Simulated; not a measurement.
# Vibrational spectrum of crystalline GdBi

GdBi in the cubic space group Fm3̄m; a = 6.297 Å. The plot shows phonons computed with PBEsol by linear response on a 4 × 4 × 4 mesh of wavevectors (a plane-wave cutoff of 420 eV and 12 × 12 × 12 k-points), at the computed lattice constants. The density of states is smoothed a little.

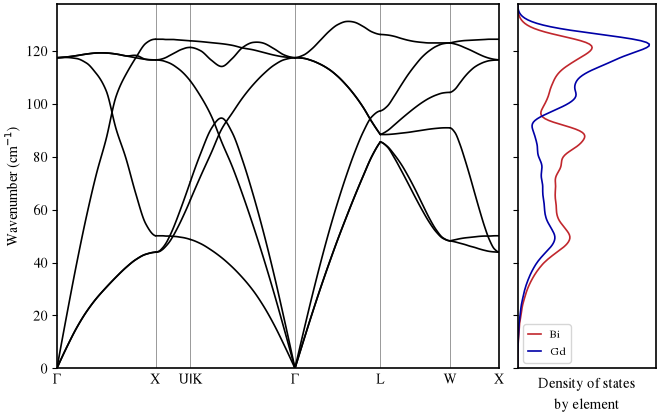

Six branches are drawn, three for each of the two atoms of the primitive cell. The top of the dispersion is 131 cm⁻¹, reached between L and Γ, about 40 % of the way from L. The slopes of the acoustic branches next to Γ give speeds of sound towards X of 1.5 km/s for the two transverse waves and 3.8 km/s for the longitudinal one. With these modes the heat capacity at 300 K is 98 % of the Dulong–Petit value.

The run is spin-polarised and ferromagnetic; other magnetic orders weren't compared here.

Cost of the run (DFPT phonons, PBEsol, spin-polarised, GdBi, 2 atoms, k-mesh 12×12×12, cutoff 420 eV, q-mesh 4×4×4): 11 min of wall time on 8 threads of AMD EPYC 7R43 (Zen 3), shared host.
